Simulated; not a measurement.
# Single-point calculation, with input and output: SnSe

The run: single-point calculation of SnSe (Fm-3m, 2 atoms in the cell). Method and program: DFT PBE+D3(BJ), scalar-relativistic, plane waves, PAW, no spin polarisation.

The structure derives from an entry of the Crystallography Open Database. Figures and captions count atoms from 1; the log counts them from 0 in places.

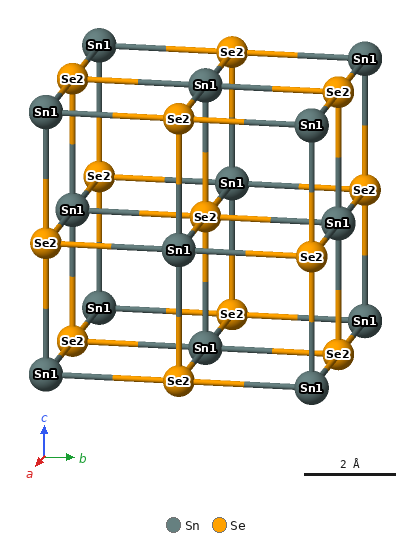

**Figure 1.** The input geometry (ball-and-stick view of the cell 4 times as large as that of the calculation, set on its symmetry axes, seen slightly off an axis; atoms are numbered from 1 in the order of the input). An atom can appear more than once, as a periodic image.

### Results in brief

| quantity | value |
| --- | --- |
| outcome | converged |
| space group (tolerance 0.01 Å) | Fm-3m (225) |
| electrons treated | 30 |
| free energy | −11494.8848 eV |
| Fermi energy | 9.358 eV |
| gap on the k-point mesh | 0.58 eV |
| pressure | −1.53 GPa |
| largest force (length of the vector) | under 0.001 eV/Å |
| hardware | 2 threads of Intel Xeon @ 2.50GHz (Skylake/Cascade Lake), 189 GiB of memory available, shared host |
| wall time | 1.6 s (CPU time 2.6 s) |
| peak memory | 0.34 GiB |

### The input
```yaml
crystal:
  lattice:
    - [0.0, 3.01, 3.01]
    - [3.01, 0.0, 3.01]
    - [3.01, 3.01, 0.0]
  atoms:
    - { symbol: Sn, position: [0.0, 0.0, 0.0] }
    - { symbol: Se, position: [0.5, 0.5, 0.5] }
basis:
  ecutwfc: 420
kpoints:
  mp_grid: { grid: [6, 6, 6] }
hamiltonian:
  xc: pbe
  dispersion: d3bj
scf:
  occupations: { method: gaussian, width: 0.1 }
output:
  forces: true
  stress: true
  eigenvalues: true
```

Launched with:
```bash
dft run input.yaml --threads 2 --pin off --max-ram 5120MiB --backend cpu --events-out ev --progress --plain --runs-dir out
```

### Log
```
Engine: dft, x86_64-unknown-linux-gnu
Pseudopotentials: kind: paw
Pseudopotential: Sn, paw, valence charge 14, recommended cutoff 420 eV (normal), Sn.paw
Pseudopotential: Se, paw, valence charge 16, recommended cutoff 420 eV (normal), Se.paw
Functional definition: PBE
  parameter kappa = 0.804
  parameter beta = 0.06672455060314922
  exchange = pbe_x(kappa = kappa, mu = beta*pi^2/3)
  correlation = pbe_c(beta = beta)
Crystal: 2 atoms, lattice volume = 54.542 Å³
Basis set: ecut = 420 eV, 1067 PW (Γ), exchange–correlation on 60×60×60 points (8 copies of the dense FFT grid, shifted against one another)
Bands: 19, of which v1, the nominal top of the filled ones, is band 15 counted from 1 (14 counted from 0)
Symmetry: 48 space group operations
Space group: Fm-3m (ITA 225), of the structure as read, at distance tolerance 3.8e-5 Å
k-points: 16 of 216
Non-local potential: Sn, projectors of the file, l = 0: 2, l = 1: 2, l = 2: 2, l = 3: 2
Non-local potential: Se, projectors of the file, l = 0: 2, l = 1: 2, l = 2: 3, l = 3: 1
PAW form: soft (Blöchl's): semilocal exchange-correlation on the pseudo side does not see the compensation charge
PAW one-centre angular grid: Sn, 590 points (default); XC on 64 Gauss nodes
PAW one-centre angular grid: Se, 590 points (default); XC on 64 Gauss nodes
Initial density: superposition of atomic densities (neutral atoms: chi_scale 0, normalization atom), corrected by the library's trained network
Initial wavefunctions: pseudopotential atomic-orbital guess
Functional: x = pbe(κ = 0.804, μ = 0.2195149727645171), c = pbe(β = 0.06672455060314922)
SCF iter   1: F=—  HF=-11494.885687 eV  |F-HF|=—  |Δ(HF+E_count)|=         —  Δρ=7.16e-4  dr2=3.14e-4  ethr=1.77e-3  ⟨swp⟩=5.6  Hψ=1430  notcnv=0
preconditioner: auto → none  [insulator: Δε(μ)=0.582 eV  Ē_g=17.410 eV  σ=0.100 eV  W_gap=1.00  n_scr=14 (ndim 8)  ℏωp=22.5 eV  f_vac=0.016  D(μ)=0.00/eV (n_scr^D=0)  ε∞_Penn≈2.7]
SCF iter   2: F=—  HF=-11494.884774 eV  |F-HF|=—  |Δ(HF+E_count)|=   9.13e-4  Δρ=3.13e-4  dr2=5.97e-5  ethr=1.05e-6  ⟨swp⟩=2.4  Hψ=684  notcnv=0
SCF iter   3: F=—  HF=-11494.884777 eV  |F-HF|=—  |Δ(HF+E_count)|=   3.01e-6  Δρ=1.52e-4  dr2=8.16e-6  ethr=1.99e-7  ⟨swp⟩=2.1  Hψ=461  notcnv=0
SCF iter   4: F=—  HF=-11494.884791 eV  |F-HF|=—  |Δ(HF+E_count)|=   1.37e-5  Δρ=6.07e-5  dr2=9.30e-7  ethr=2.72e-8  ⟨swp⟩=3.0  Hψ=544  notcnv=0
SCF iter   5: F=—  HF=-11494.884793 eV  |F-HF|=—  |Δ(HF+E_count)|=   2.05e-6  Δρ=2.41e-5  dr2=3.21e-7  ethr=3.10e-9  ⟨swp⟩=2.0  Hψ=544  notcnv=0
SCF iter   6: F=-11494.884793 eV  HF=-11494.884793 eV  |F-HF|=1.98e-10  |Δ(HF+E_count)|=   1.98e-7  Δρ=4.96e-6  dr2=1.08e-8  ethr=3.33e-10  ⟨swp⟩=3.4  Hψ=1239  notcnv=0
SCF 1 converged in 6 iterations: F = -11494.884793 eV  dr2 = 1.08e-8
  greatest PAW one-centre occupation: 1.000 electrons in one spin orbital (limit 2), on the Se atom at site 1 (counted from 0), in its partial waves of l = 2
SCF converged after 6 iterations
Free energy (F): -11494.884793 eV
Harris-Foulkes:  -11494.884793 eV  (|F-HF|=1.98e-10)
Internal energy: -11494.884792 eV  (E = F + TS)
E sigma→0 (E₀):  -11494.884793 eV
Entropy (-TS):   -0.000001 eV (-0.000 meV/atom)
Fermi energy:    9.358324 eV
--- Per-component energies (eV) ---
  E_band       = -476.914809
  E_kinetic    = 303.009731
  E_local      = -3323.392866  (includes V_loc(G=0)·N_el)
  E_nonlocal   = -628.477329
  E_hartree    = 1748.703149
  E_xc         = -487.502820
  E_vxc        = -194.730106  (∫ρ·V_xc dr)
  E_paw        = -6044.131313  (= ΣΔE_a)
  E_vpaw       = -130.727004  (= ΣTr[D̂ρ^β])
  E_aug_tail   = -0.000574  (compensation charges beyond the density's cutoff)
  E_ewald      = -3062.385987
  E_disp       = -0.706784  (pairwise vdW)
  E_smearing   = -0.000001  (= −TS)
  E_closure    = 0.000000  (closes the sum)
  Σ components = -11494.884793   (vs F -11494.884793, Δ=0.00e0)
--- Forces (eV/Å), atoms counted from 1 ---
  atom   1  Sn    -0.00000000     0.00000000     0.00000000
  atom   2  Se     0.00000000    -0.00000000     0.00000000
  max |Σ_I F_I| component: 1.75e-29 eV/Å
--- Stress (GPa, compression-positive) ---
       -1.532800      -0.000000       0.000000
        0.000000      -1.532800      -0.000000
       -0.000000      -0.000000      -1.532800
  P = ⅓ Tr σ = -1.5328 GPa (-15.328 kbar)
--- Band table (eV; the first three rows and the last of 16) ---
  k-point 0: bands = ["-38.6251", "-38.6251", "-38.6235", "-38.6235", "-38.6235", "-12.5384", "-12.5384", "-12.5384", "-12.5363", "-12.5363", "-4.8059", "4.0030", "6.8753", "6.8753", "6.8753", "13.3930", "13.3930", "13.3930", "14.9457"]
  k-point 1: bands = ["-38.6251", "-38.6251", "-38.6235", "-38.6234", "-38.6234", "-12.5389", "-12.5389", "-12.5378", "-12.5347", "-12.5347", "-4.6163", "3.0772", "6.9112", "6.9112", "7.5895", "12.0757", "12.2745", "12.2745", "14.9588"]
  k-point 2: bands = ["-38.6251", "-38.6251", "-38.6234", "-38.6234", "-38.6234", "-12.5428", "-12.5428", "-12.5366", "-12.5284", "-12.5284", "-4.1632", "1.6781", "7.0277", "7.0277", "8.5065", "10.4986", "10.8919", "10.8919", "15.8338"]
  k-point 15: bands = ["-38.6251", "-38.6250", "-38.6235", "-38.6234", "-38.6233", "-12.5585", "-12.5391", "-12.5333", "-12.5271", "-12.5210", "-3.5825", "2.3362", "3.9619", "4.8440", "7.3096", "11.7071", "13.0841", "14.4514", "15.1839"]
```

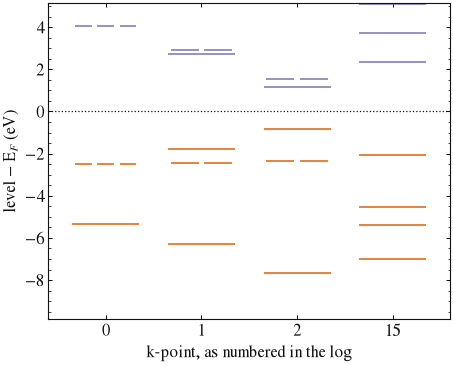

**Figure 2.** Kohn–Sham levels near the Fermi level (dotted) at the few k-points that the log prints; levels within 0.02 eV of each other stand side by side. Among these points the highest filled and lowest empty levels are 1.99 eV apart; the gap on the full mesh, 0.58 eV, has an edge at a point that isn't printed.
